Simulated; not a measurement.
## Run report: ZrSi$_{2}$, single-point calculation

- system: ZrSi$_{2}$ (P1, 12 atoms in the cell)
- method: DFT PBE, scalar-relativistic, plane waves, PAW, no spin polarisation

The structure derives from an entry of the Crystallography Open Database. It belongs to a series of runs on one base structure; here: the crystal above the cut slid by 0.1667 of the vector 1 a1 + -1 a2 (5.221 Å). Figures and captions count atoms from 1; the log counts them from 0 in places.

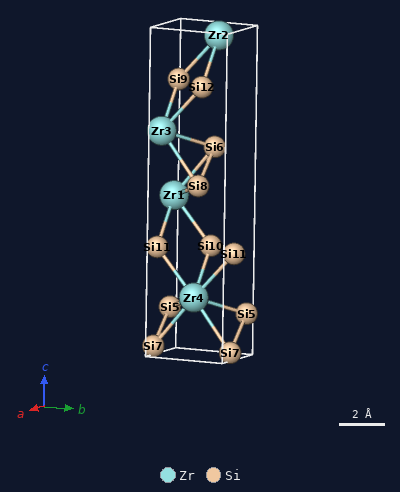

*The structure as given in the input (ball-and-stick view of the cell of the calculation, set on other vectors, seen slightly off an axis; atoms are numbered from 1 in the order of the input). An atom can appear more than once, as a periodic image.*

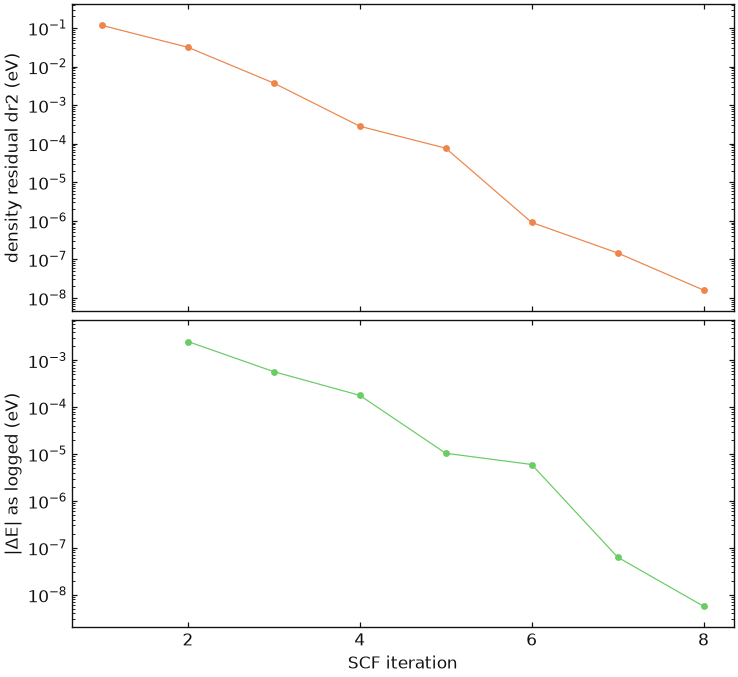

*Convergence of the self-consistent field: density residual dr2 and size of the energy change against the SCF iteration.*

The residual falls at every step.

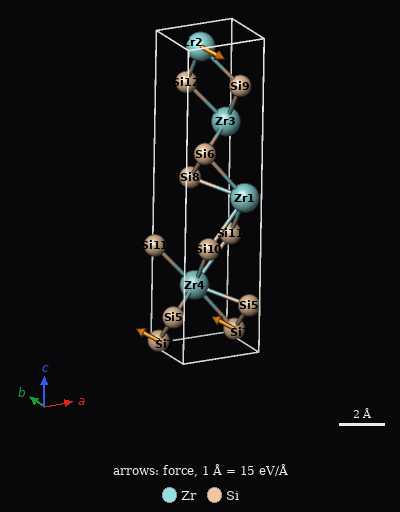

*Forces on the atoms as orange arrows (ball-and-stick view of the cell of the calculation, seen slightly off an axis; atoms are numbered from 1 in the order of the input); the smallest are left out.*

The largest act on Zr2 (19.08 eV/Å); Si7 (17.98 eV/Å). The geometry is not a stationary point of this energy.

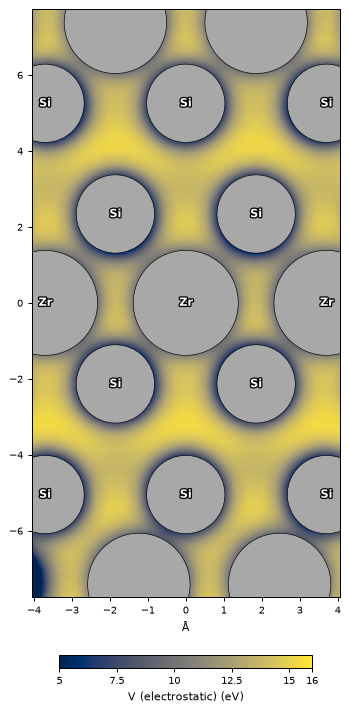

*Electrostatic potential (local pseudopotential plus Hartree) felt by an electron on the (100) plane of the conventional cell. Grey discs, where drawn, cover atomic cores.*

The section cuts through Zr and Si sites. Outside the cores the potential energy rises away from the atoms and is highest about 1.9 Å from the nearest atoms; outside the discs it spans about 10 eV, and its zero is arbitrary. The fields are those of the smooth PAW valence density.

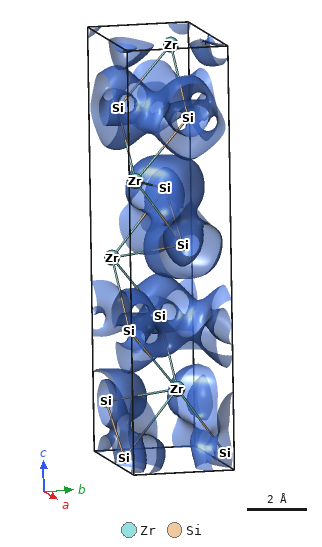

*Isosurface of the ELF at 0.6 (blue), seen slightly off an axis. Only the valence region is drawn (cores and ρ < 0.01 e/Å³ removed). Sticks mark near contacts. The outline is the cell set on symmetry axes.*

Values along the shortest contacts: Zr–Si (1.90 Å): the ELF is about 0.60 at the midpoint. Si–Si (2.42 Å): the ELF peaks at about 0.75 between the atoms (localised, shared-pair bonding).

The input that produced these results follows, with the program's output.

Input file
```yaml
crystal:
  lattice:
    - [-3.705180657, 0.0, 0.0]
    - [0.0, 0.0, -3.6790719899]
    - [-0.6176536155, -14.7880263475, 0.6133013007]
  atoms:
    - { symbol: Zr, position: [-0.0789935517, 0.3289935517, 0.4738665369] }
    - { symbol: Zr, position: [0.3376564483, 0.4123435517, 0.9738665369] }
    - { symbol: Zr, position: [-0.1141117283, 0.8641117283, 0.6845334631] }
    - { symbol: Zr, position: [0.4692382717, 0.7807617283, 0.1845334631] }
    - { symbol: Si, position: [-0.0220544007, 0.2720544007, 0.1322999443] }
    - { symbol: Si, position: [0.3945955993, 0.3554044007, 0.6322999443] }
    - { symbol: Si, position: [-0.0043508793, 0.7543508793, 0.0261000557] }
    - { symbol: Si, position: [0.4122991207, 0.8377008793, 0.5261000557] }
    - { symbol: Si, position: [-0.1382797013, 0.3882797013, 0.8295123054] }
    - { symbol: Si, position: [0.4450702987, 0.3049297013, 0.3295123054] }
    - { symbol: Si, position: [-0.0548255787, 0.8048255787, 0.3288876946] }
    - { symbol: Si, position: [0.3618244213, 0.8881755787, 0.8288876946] }
basis:
  ecutwfc: 420
kpoints:
  mp_grid: { grid: [13, 13, 4] }
hamiltonian:
  xc: pbe
scf:
  occupations: { method: gaussian, width: 0.15 }
output:
  forces: true
  stress: true
  eigenvalues: true
  write_density: true
  write_potential: true
  elf: true
  volumetric_format: npy
```

Run as:
```bash
dft run input.yaml --threads 2 --pin off --max-ram 5120MiB --backend cpu --events-out ev --progress --plain --runs-dir out
```

What the program printed
```
Engine: dft, x86_64-unknown-linux-gnu
Pseudopotentials: kind: paw
Pseudopotential: Zr, paw, valence charge 12, recommended cutoff 420 eV (normal), Zr.paw
Pseudopotential: Si, paw, valence charge 4, recommended cutoff 420 eV (normal), Si.paw
Functional definition: PBE
  parameter kappa = 0.804
  parameter beta = 0.06672455060314922
  exchange = pbe_x(kappa = kappa, mu = beta*pi^2/3)
  correlation = pbe_c(beta = beta)
Crystal: 12 atoms, lattice volume = 201.585 Å³
Basis set: ecut = 420 eV, 3939 PW (Γ), exchange–correlation on 50×50×200 points (8 copies of the dense FFT grid, shifted against one another)
Bands: 52, of which v1, the nominal top of the filled ones, is band 40 counted from 1 (39 counted from 0)
Symmetry: 1 space group operations
Space group: P1 (ITA 1), of the structure as read, at distance tolerance 5.9e-5 Å
k-points: 339 of 676 (time reversal used)
Non-local potential: Zr, projectors of the file, l = 0: 3, l = 1: 2, l = 2: 2, l = 3: 2
Non-local potential: Si, projectors of the file, l = 0: 2, l = 1: 2, l = 2: 2
PAW form: soft (Blöchl's): semilocal exchange-correlation on the pseudo side does not see the compensation charge
PAW one-centre angular grid: Zr, 590 points (default); XC on 64 Gauss nodes
PAW one-centre angular grid: Si, 110 points (default); XC on 64 Gauss nodes
Initial density: superposition of atomic densities (neutral atoms: chi_scale 0, normalization atom), corrected by the library's trained network
Initial wavefunctions: pseudopotential atomic-orbital guess
Functional: x = pbe(κ = 0.804, μ = 0.2195149727645171), c = pbe(β = 0.06672455060314922)
SCF iter   1: F=—  HF=-21824.482791 eV  |F-HF|=—  |Δ(HF+E_count)|=         —  Δρ=4.16e-3  dr2=1.17e-1  ethr=1.77e-3  ⟨swp⟩=6.6  Hψ=78038  notcnv=0
preconditioner: auto → Kerker (q_TF=auto, 2.339 Å⁻¹)  [metal: Δε(μ)=0.001 eV  Ē_g=6.483 eV  σ=0.150 eV  W_gap=0.00  n_scr=38 (ndim 8)  ℏωp=18.1 eV  f_vac=0.000  D(μ)=3.27/eV (n_scr^D=12)]
SCF iter   2: F=—  HF=-21824.480270 eV  |F-HF|=—  |Δ(HF+E_count)|=   2.52e-3  Δρ=2.30e-3  dr2=3.16e-2  ethr=1.46e-4  ⟨swp⟩=1.0  Hψ=20342  notcnv=0
SCF iter   3: F=—  HF=-21824.479697 eV  |F-HF|=—  |Δ(HF+E_count)|=   5.73e-4  Δρ=4.38e-4  dr2=3.72e-3  ethr=3.95e-5  ⟨swp⟩=1.4  Hψ=17146  notcnv=0
SCF iter   4: F=—  HF=-21824.479518 eV  |F-HF|=—  |Δ(HF+E_count)|=   1.79e-4  Δρ=1.54e-4  dr2=2.83e-4  ethr=4.65e-6  ⟨swp⟩=1.1  Hψ=16228  notcnv=0
SCF iter   5: F=—  HF=-21824.479508 eV  |F-HF|=—  |Δ(HF+E_count)|=   1.04e-5  Δρ=7.37e-5  dr2=7.63e-5  ethr=3.53e-7  ⟨swp⟩=2.1  Hψ=19219  notcnv=0
SCF iter   6: F=—  HF=-21824.479514 eV  |F-HF|=—  |Δ(HF+E_count)|=   5.99e-6  Δρ=1.49e-5  dr2=9.04e-7  ethr=9.53e-8  ⟨swp⟩=1.3  Hψ=16530  notcnv=0
SCF iter   7: F=—  HF=-21824.479513 eV  |F-HF|=—  |Δ(HF+E_count)|=   6.31e-8  Δρ=4.57e-6  dr2=1.46e-7  ethr=1.25e-10  ⟨swp⟩=15.9  Hψ=137667  notcnv=0
SCF iter   8: F=-21824.479513 eV  HF=-21824.479513 eV  |F-HF|=1.26e-8  |Δ(HF+E_count)|=   5.66e-9  Δρ=1.23e-6  dr2=1.59e-8  ethr=1.25e-10  ⟨swp⟩=7.7  Hψ=95998  notcnv=0
SCF 1 converged in 8 iterations: F = -21824.479513 eV  dr2 = 1.59e-8
  greatest PAW one-centre occupation: 0.996 electrons in one spin orbital (limit 2), on the Zr atom at site 1 (counted from 0), in its partial waves of l = 0
SCF converged after 8 iterations
Free energy (F): -21824.479513 eV
Harris-Foulkes:  -21824.479513 eV  (|F-HF|=1.26e-8)
Internal energy: -21824.441930 eV  (E = F + TS)
E sigma→0 (E₀):  -21824.460722 eV
Entropy (-TS):   -0.037583 eV (-3.132 meV/atom)
Fermi energy:    12.471266 eV
--- Per-component energies (eV) ---
  E_band       = -255.446731
  E_kinetic    = 1683.292074
  E_local      = -3142.847506  (includes V_loc(G=0)·N_el)
  E_nonlocal   = 528.572005
  E_hartree    = 1087.119028
  E_xc         = -1102.443396
  E_vxc        = -1157.040986  (∫ρ·V_xc dr)
  E_paw        = -15918.689302  (= ΣΔE_a)
  E_vpaw       = -341.660686  (= ΣTr[D̂ρ^β])
  E_aug_tail   = 0.000149  (compensation charges beyond the density's cutoff)
  E_ewald      = -4959.444983
  E_smearing   = -0.037583  (= −TS)
  E_closure    = -0.000000  (closes the sum)
  Σ components = -21824.479513   (vs F -21824.479513, Δ=0.00e0)
--- Forces (eV/Å), atoms counted from 1 ---
  atom   1  Zr     0.01363258    -0.10436179     0.00564585
  atom   2  Zr   -12.56768755     7.92751549    11.97078865
  atom   3  Zr    -0.06596135    -0.03049113     0.07628515
  atom   4  Zr     0.36492208    -0.19170700    -0.08892923
  atom   5  Si     0.75151922    -0.22363518    -0.30523486
  atom   6  Si     0.01658871    -0.01000751    -0.01579011
  atom   7  Si    11.56141970    -7.35386832   -11.64305801
  atom   8  Si    -0.01152198     0.04123595     0.00199434
  atom   9  Si    -0.14553589    -0.05837496    -0.02023832
  atom  10  Si    -0.01371689     0.03053578    -0.01966573
  atom  11  Si     0.00818765     0.05419998    -0.03262715
  atom  12  Si     0.08817266    -0.08104628     0.07081645
  max |Σ_I F_I| component: 1.89e-5 eV/Å
--- Stress (GPa, compression-positive) ---
        9.922953      -9.693579     -10.638279
       -9.693579       5.206916       8.515593
      -10.638279       8.515593      10.425030
  P = ⅓ Tr σ = 8.5183 GPa (85.183 kbar)
--- Band table (eV; the first three rows and the last of 339) ---
  k-point 0: bands = ["-36.3005", "-36.2659", "-36.1317", "-35.9632", "-14.7666", "-14.5138", "-14.3876", "-14.3654", "-14.3487", "-14.3331", "-14.3127", "-14.2871", "-14.2056", "-14.1686", "-14.0316", "-13.9348", "0.4649", "1.0566", "1.2558", "2.2322", "4.8208", "5.9772", "7.6903", "8.2845", "9.0358", "9.1444", "9.4449", "9.5550", "9.6186", "9.7735", "9.8535", "9.9978", "10.0708", "10.1186", "10.3348", "10.5880", "11.0972", "11.4002", "12.3465", "12.7365", "13.0177", "13.2850", "13.5664", "13.7580", "13.9918", "14.0101", "14.1404", "14.1624", "14.2699", "14.6722", "14.8920", "15.1614"]
  k-point 1: bands = ["-36.3005", "-36.2659", "-36.1317", "-35.9632", "-14.7666", "-14.5138", "-14.3876", "-14.3656", "-14.3487", "-14.3331", "-14.3125", "-14.2871", "-14.2056", "-14.1686", "-14.0316", "-13.9348", "0.5014", "0.8765", "1.4809", "2.1278", "4.9532", "5.7814", "7.9249", "8.2875", "8.9318", "9.0565", "9.4517", "9.5209", "9.5768", "9.7057", "9.8166", "10.0035", "10.0831", "10.2089", "10.4168", "10.6654", "11.1001", "11.4056", "12.2943", "12.5549", "13.1067", "13.3704", "13.5665", "13.7781", "13.9928", "14.1083", "14.1412", "14.1607", "14.2741", "14.6758", "14.9043", "15.1684"]
  k-point 2: bands = ["-36.3005", "-36.2659", "-36.1317", "-35.9632", "-14.7666", "-14.5137", "-14.3876", "-14.3658", "-14.3487", "-14.3331", "-14.3124", "-14.2871", "-14.2056", "-14.1686", "-14.0316", "-13.9348", "0.5635", "0.7423", "1.7025", "1.9567", "5.1737", "5.5102", "8.2456", "8.3993", "8.5205", "9.0467", "9.4701", "9.5038", "9.5853", "9.6166", "9.7934", "10.0403", "10.1047", "10.2513", "10.4052", "10.8021", "11.1010", "11.4176", "12.2389", "12.4046", "13.1680", "13.4658", "13.5662", "13.7775", "13.9950", "14.1273", "14.1467", "14.1651", "14.5439", "14.6028", "14.7561", "14.9479"]
  k-point 338: bands = ["-36.2910", "-36.2567", "-36.1223", "-35.9531", "-14.8482", "-14.5648", "-14.5148", "-14.4816", "-14.3865", "-14.3506", "-14.3203", "-14.2810", "-14.2804", "-14.1665", "-14.0302", "-13.9959", "2.0818", "2.4483", "3.2110", "3.2675", "3.9097", "3.9484", "6.8213", "6.9130", "7.3558", "7.4822", "8.5817", "8.8666", "9.0877", "9.2305", "9.8062", "10.0649", "10.4828", "10.6294", "10.8402", "10.9528", "11.1147", "11.3408", "11.4512", "11.8027", "12.4525", "12.7566", "13.5596", "13.6056", "13.8941", "13.9780", "14.1106", "14.6729", "14.8489", "14.9594", "15.1335", "15.2584"]
```

Summary

```json
{"quantity": "outcome", "value": "converged"}
{"quantity": "space group (tolerance 0.01 Å)", "value": "P1 (1)"}
{"quantity": "electrons treated", "value": "80"}
{"quantity": "free energy", "value": "−21824.4795 eV"}
{"quantity": "Fermi energy", "value": "12.471 eV"}
{"quantity": "gap on the k-point mesh", "value": "none (metallic)"}
{"quantity": "pressure", "value": "8.52 GPa"}
{"quantity": "largest force (length of the vector)", "value": "19.081 eV/Å"}
{"quantity": "hardware", "value": "2 threads of Intel Xeon @ 2.70GHz, 189 GiB of memory available, shared host"}
{"quantity": "wall time", "value": "4.8 min (CPU time 9.5 min)"}
{"quantity": "peak memory", "value": "2.3 GiB"}
```
